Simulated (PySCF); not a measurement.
# Solver options tried on LiBr⁻

Do solver options change the result for LiBr⁻, or only the number of cycles?

Method: method and basis as typed in the scripts; program: PySCF 2.14.0.

3 further runs of the same task are left out: 3 that didn't finish.

## 1. Starting geometry

LiBr⁻: 2 atoms, charge -1, spin multiplicity 2.

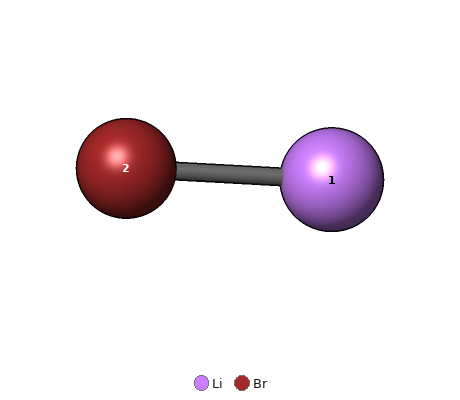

As it starts; lithium purple, bromine red; atoms are numbered from 1 in the order of the file.

## 2. The run that the others are compared with

File input.py:

```python
from pyscf import gto, dft

mol = gto.M(
    atom='Li 0 0 0; Br 0 0 2.209',
    basis='x2c-svpall',
    charge=-1,
    spin=1,
    verbose=4,
)
mf = dft.UKS(mol, xc='o3lyp')
mf = mf.sfx2c1e()
mf.kernel()
mf.analyze()
print('orbital energies (hartree):', [e[max(0, n-3):n+3].round(4) for e, n in zip(mf.mo_energy, mol.nelec)])
```

The run is started by

```console
OMP_NUM_THREADS=1 python input.py
```

Its log is not repeated here.

In short: E(SCF) = -2613.936735 Eh, 9 cycles, ⟨S²⟩ = 0.750.

The bond length is a typed value, not an optimised one. The dipole of an ion depends on the origin.

## 3. Damping 0.2

Run 1 changes damping: none → 0.2.

input.py: that of step 2 with these lines changed.

```diff
@@ -11,2 +11,4 @@
 mf = mf.sfx2c1e()
+mf.damp = 0.2
+mf.diis_start_cycle = 8
 mf.kernel()
```

The run is started by

```console
OMP_NUM_THREADS=1 python input.py
```

Standard output:

```text
PySCF version 2.14.0

[INPUT] verbose = 4
[INPUT] num. atoms = 2
[INPUT] num. electrons = 39
[INPUT] charge = -1
[INPUT] spin (= nelec alpha-beta = 2S) = 1
[INPUT] symmetry False subgroup None
[INPUT] Mole.unit = angstrom
[INPUT] Symbol           X                Y                Z      unit          X                Y                Z       unit  Magmom
[INPUT]  1 Li     0.000000000000   0.000000000000   0.000000000000 AA    0.000000000000   0.000000000000   0.000000000000 Bohr   0.0
[INPUT]  2 Br     0.000000000000   0.000000000000   2.209000000000 AA    0.000000000000   0.000000000000   4.174405009164 Bohr   0.0

nuclear repulsion = 25.1532852632866
number of shells = 5
number of NR pGTOs = 90
number of NR cGTOs = 41
basis = x2c-svpall
ecp = {}

******** <class 'pyscf.x2c.sfx2c1e.sfX2C1eUKS'> ********
method = sfX2C1eUKS
initial guess = minao
damping factor = 0.2
level_shift factor = 0
DIIS = <class 'pyscf.scf.diis.CDIIS'>
diis_start_cycle = 8
diis_space = 8
diis_damp = 0
SCF conv_tol = 1e-09
SCF conv_tol_grad = None
SCF max_cycles = 50
direct_scf = True
direct_scf_tol = 1e-13
number electrons alpha = 20  beta = 19
XC library pyscf.dft.libxc version 7.0.0
    S. Lehtola, C. Steigemann, M. J.T. Oliveira, and M. A.L. Marques.,  SoftwareX 7, 1–5 (2018)
XC functionals = o3lyp
    W.-M. Hoe, A. J. Cohen, and N. C. Handy.,  Chem. Phys. Lett. 341, 319–328 (2001)
    A. J. Cohen and N. C. Handy.,  Mol. Phys. 99, 607 (2001)
radial grids:
    Treutler-Ahlrichs [JCP 102, 346 (1995); DOI:10.1063/1.469408] (M4) radial grids

becke partition: Becke, JCP 88, 2547 (1988); DOI:10.1063/1.454033
pruning grids: <function nwchem_prune>
grids dens level: 3
symmetrized grids: False
atomic radii adjust function: <function treutler_atomic_radii_adjust>
small_rho_cutoff = 0

******** <class 'pyscf.x2c.sfx2c1e.SpinFreeX2CHelper'> ********
approx = 1e
xuncontract = 1
Set gradient conv threshold to 3.16228e-05
tot grids = 34152
init E= -2613.81026562653
[... the frontier-level lines of each cycle are left out ...]

cycle= 1 E= -2613.89563359536  delta_E= -0.0854  |g|= 0.215  |ddm|= 0.788
cycle= 2 E= -2613.92675806116  delta_E= -0.0311  |g|= 0.161  |ddm|= 0.858
cycle= 3 E= -2613.9324880623  delta_E= -0.00573  |g|= 0.119  |ddm|= 0.39
cycle= 4 E= -2613.93463862603  delta_E= -0.00215  |g|= 0.0839  |ddm|= 0.222
cycle= 5 E= -2613.93567975237  delta_E= -0.00104  |g|= 0.0584  |ddm|= 0.167
cycle= 6 E= -2613.93618780128  delta_E= -0.000508  |g|= 0.0412  |ddm|= 0.114
cycle= 7 E= -2613.93645252551  delta_E= -0.000265  |g|= 0.0291  |ddm|= 0.0847
cycle= 8 E= -2613.93635488181  delta_E= 9.76e-05  |g|= 0.0334  |ddm|= 0.0759
cycle= 9 E= -2613.93623892003  delta_E= 0.000116  |g|= 0.038  |ddm|= 0.0882
cycle= 10 E= -2613.93673505007  delta_E= -0.000496  |g|= 0.00016  |ddm|= 0.0472
cycle= 11 E= -2613.93673506427  delta_E= -1.42e-08  |g|= 4.93e-05  |ddm|= 0.000256
cycle= 12 E= -2613.93673506569  delta_E= -1.42e-09  |g|= 1.25e-05  |ddm|= 0.000169
cycle= 13 E= -2613.93673506585  delta_E= -1.59e-10  |g|= 1.53e-06  |ddm|= 3.46e-05
Extra cycle  E= -2613.93673506585  delta_E= 4.55e-13  |g|= 1.49e-06  |ddm|= 5.73e-06
converged SCF energy = -2613.93673506585  <S^2> = 0.75008346  2S+1 = 2.0000835
**** SCF Summaries ****
Total Energy =                       -2613.936735065849462
Nuclear Repulsion Energy =              25.153285263286556
One-electron Energy =                -3693.148401538313919
Two-electron Energy =                 1054.058381209177696
Two-electron Coulomb Energy =         1149.660249423680398
DFT Exchange-Correlation Energy =      -95.601868214502716
**** MO energy ****
                             alpha | beta                alpha | beta
MO #1   energy= -489.500521461914  | -489.500464208385  occ= 1 | 1
MO #2   energy= -63.8089999382348  | -63.8089638899643  occ= 1 | 1
MO #3   energy= -56.2662662466945  | -56.266191570753   occ= 1 | 1
MO #4   energy= -56.2659414460296  | -56.2659124057105  occ= 1 | 1
MO #5   energy= -56.2659414460234  | -56.2659124057043  occ= 1 | 1
MO #6   energy= -8.64569212946471  | -8.645621022735    occ= 1 | 1
MO #7   energy= -6.24882980526558  | -6.24870264978701  occ= 1 | 1
MO #8   energy= -6.24720631946047  | -6.24716250319647  occ= 1 | 1
MO #9   energy= -6.24720631944292  | -6.24716250317891  occ= 1 | 1
MO #10  energy= -2.27519408573755  | -2.27506618920492  occ= 1 | 1
MO #11  energy= -2.27463413864516  | -2.27452749712256  occ= 1 | 1
MO #12  energy= -2.2746341386249   | -2.27452749710231  occ= 1 | 1
MO #13  energy= -2.27333811700013  | -2.27329042462321  occ= 1 | 1
MO #14  energy= -2.27329029154388  | -2.27324261855723  occ= 1 | 1
MO #15  energy= -1.75807254131283  | -1.75531547907409  occ= 1 | 1
MO #16  energy= -0.510181228513272 | -0.50957228898506  occ= 1 | 1
MO #17  energy= -0.0792109348962855 | -0.0788235099503769 occ= 1 | 1
MO #18  energy= -0.0564189832391445 | -0.0561076331113506 occ= 1 | 1
MO #19  energy= -0.0564189832295369 | -0.0561076331017594 occ= 1 | 1
MO #20  energy= 0.0510885292920507 | 0.0869432911263313 occ= 1 | 0
MO #21  energy= 0.160810539732048  | 0.175417609346075  occ= 0 | 0
MO #22  energy= 0.186584573368528  | 0.194915574510062  occ= 0 | 0
MO #23  energy= 0.186584573389817  | 0.194915574532298  occ= 0 | 0
MO #24  energy= 0.282127533712147  | 0.288643641062258  occ= 0 | 0
MO #25  energy= 0.588719311928019  | 0.586406592892239  occ= 0 | 0
MO #26  energy= 0.634685385338294  | 0.636442223511743  occ= 0 | 0
MO #27  energy= 0.682582435277653  | 0.674162515884716  occ= 0 | 0
MO #28  energy= 0.682582435302344  | 0.674162515910139  occ= 0 | 0
MO #29  energy= 0.746973839657978  | 0.747118635220417  occ= 0 | 0
MO #30  energy= 0.746979648165526  | 0.747124585757884  occ= 0 | 0
MO #31  energy= 0.771259958507958  | 0.767755521552765  occ= 0 | 0
MO #32  energy= 0.771259958518492  | 0.767755521563385  occ= 0 | 0
MO #33  energy= 0.863281774699359  | 0.865053031054916  occ= 0 | 0
MO #34  energy= 0.863281774706632  | 0.865053031062375  occ= 0 | 0
MO #35  energy= 0.878072136104775  | 0.877137462069191  occ= 0 | 0
MO #36  energy= 1.08818035286487   | 1.085671039205     occ= 0 | 0
MO #37  energy= 3.6145779966959    | 3.61483460735001   occ= 0 | 0
MO #38  energy= 3.61461843219576   | 3.61487511838939   occ= 0 | 0
MO #39  energy= 3.62565112800957   | 3.62613283022256   occ= 0 | 0
MO #40  energy= 3.62565112802244   | 3.62613283023545   occ= 0 | 0
MO #41  energy= 3.6884372269865    | 3.68882867313693   occ= 0 | 0

To work with the spin densities directly, `use mulliken_meta_spin()` only printing them here.

 ** Mulliken spin pop alpha/beta on meta-lowdin orthogonal AOs **
 ** Mulliken Spin Density (per AO)  **
spin_pop of  0 Li 1s        0.00030
spin_pop of  0 Li 2s        0.77732
spin_pop of  0 Li 3s        0.09140
spin_pop of  0 Li 2px       0.00026
spin_pop of  0 Li 2py       0.00026
spin_pop of  0 Li 2pz       0.07002
spin_pop of  0 Li 3px      -0.00015
spin_pop of  0 Li 3py      -0.00015
spin_pop of  0 Li 3pz       0.00197
spin_pop of  1 Br 1s        0.00000
spin_pop of  1 Br 2s        0.00000
spin_pop of  1 Br 3s        0.00000
spin_pop of  1 Br 4s        0.01640
spin_pop of  1 Br 5s        0.01272
spin_pop of  1 Br 2px      -0.00000
spin_pop of  1 Br 2py      -0.00000
spin_pop of  1 Br 2pz       0.00000
spin_pop of  1 Br 3px      -0.00000
spin_pop of  1 Br 3py      -0.00000
spin_pop of  1 Br 3pz       0.00000
spin_pop of  1 Br 4px      -0.00012
spin_pop of  1 Br 4py      -0.00012
spin_pop of  1 Br 4pz       0.02303
spin_pop of  1 Br 5px       0.00000
spin_pop of  1 Br 5py       0.00000
spin_pop of  1 Br 5pz       0.00594
spin_pop of  1 Br 3dxy     -0.00000
spin_pop of  1 Br 3dyz     -0.00000
spin_pop of  1 Br 3dz^2    -0.00000
spin_pop of  1 Br 3dxz     -0.00000
spin_pop of  1 Br 3dx2-y2   -0.00000
spin_pop of  1 Br 4dxy      0.00000
spin_pop of  1 Br 4dyz      0.00000
spin_pop of  1 Br 4dz^2     0.00081
spin_pop of  1 Br 4dxz      0.00000
spin_pop of  1 Br 4dx2-y2    0.00000
spin_pop of  1 Br 5dxy      0.00000
spin_pop of  1 Br 5dyz     -0.00000
spin_pop of  1 Br 5dz^2     0.00007
spin_pop of  1 Br 5dxz     -0.00000
spin_pop of  1 Br 5dx2-y2    0.00000
 ** Mulliken Spin Density (per atom)  **
spin density of  0 Li =      0.94125
spin density of  1 Br =      0.05875
 ** Mulliken pop alpha/beta on meta-lowdin orthogonal AOs **
 ** Mulliken pop       alpha | beta **
pop of  0 Li 1s        0.99987 | 0.99956
pop of  0 Li 2s        0.83548 | 0.05816
pop of  0 Li 3s        0.09264 | 0.00124
pop of  0 Li 2px       0.01056 | 0.01029
pop of  0 Li 2py       0.01056 | 0.01029
pop of  0 Li 2pz       0.07188 | 0.00186
pop of  0 Li 3px       0.00105 | 0.00120
pop of  0 Li 3py       0.00105 | 0.00120
pop of  0 Li 3pz       0.00578 | 0.00380
pop of  1 Br 1s        1.00000 | 1.00000
pop of  1 Br 2s        1.00000 | 1.00000
pop of  1 Br 3s        0.99992 | 0.99992
pop of  1 Br 4s        0.99530 | 0.97889
pop of  1 Br 5s        0.01277 | 0.00005
pop of  1 Br 2px       1.00000 | 1.00000
pop of  1 Br 2py       1.00000 | 1.00000
pop of  1 Br 2pz       1.00000 | 1.00000
pop of  1 Br 3px       0.99999 | 0.99999
pop of  1 Br 3py       0.99999 | 0.99999
pop of  1 Br 3pz       0.99998 | 0.99998
pop of  1 Br 4px       0.98709 | 0.98722
pop of  1 Br 4py       0.98709 | 0.98722
pop of  1 Br 4pz       0.97758 | 0.95455
pop of  1 Br 5px       0.00090 | 0.00090
pop of  1 Br 5py       0.00090 | 0.00090
pop of  1 Br 5pz       0.00666 | 0.00072
pop of  1 Br 3dxy      0.99994 | 0.99994
pop of  1 Br 3dyz      0.99993 | 0.99993
pop of  1 Br 3dz^2     0.99993 | 0.99993
pop of  1 Br 3dxz      0.99993 | 0.99993
pop of  1 Br 3dx2-y2    0.99994 | 0.99994
pop of  1 Br 4dxy      0.00006 | 0.00006
pop of  1 Br 4dyz      0.00047 | 0.00047
pop of  1 Br 4dz^2     0.00214 | 0.00132
pop of  1 Br 4dxz      0.00047 | 0.00047
pop of  1 Br 4dx2-y2    0.00006 | 0.00006
pop of  1 Br 5dxy      0.00000 | 0.00000
pop of  1 Br 5dyz      0.00001 | 0.00001
pop of  1 Br 5dz^2     0.00008 | 0.00001
pop of  1 Br 5dxz      0.00001 | 0.00001
pop of  1 Br 5dx2-y2    0.00000 | 0.00000
In total            20.00000 | 19.00000
 ** Mulliken atomic charges   ( Nelec_alpha | Nelec_beta ) **
charge of  0Li =     -0.11646  (     2.02886      1.08761 )
charge of  1Br =     -0.88354  (    17.97114     17.91239 )
Dipole moment(X, Y, Z, Debye):  0.00000, -0.00000, -4.12282
orbital energies (hartree): [array([-0.0564, -0.0564,  0.0511,  0.1608,  0.1866,  0.1866]), array([-0.0788, -0.0561, -0.0561,  0.0869,  0.1754,  0.1949])]
```

It took 2.2 s on 1 thread of AMD EPYC 9R14, shared host; peak memory 0.18 GiB.

This run: E(SCF) = -2613.936735 Eh (no change), 13 cycles, ⟨S²⟩ = 0.750.

The script also starts DIIS later, which adds to the count of cycles.

[end of part 1 of 4]
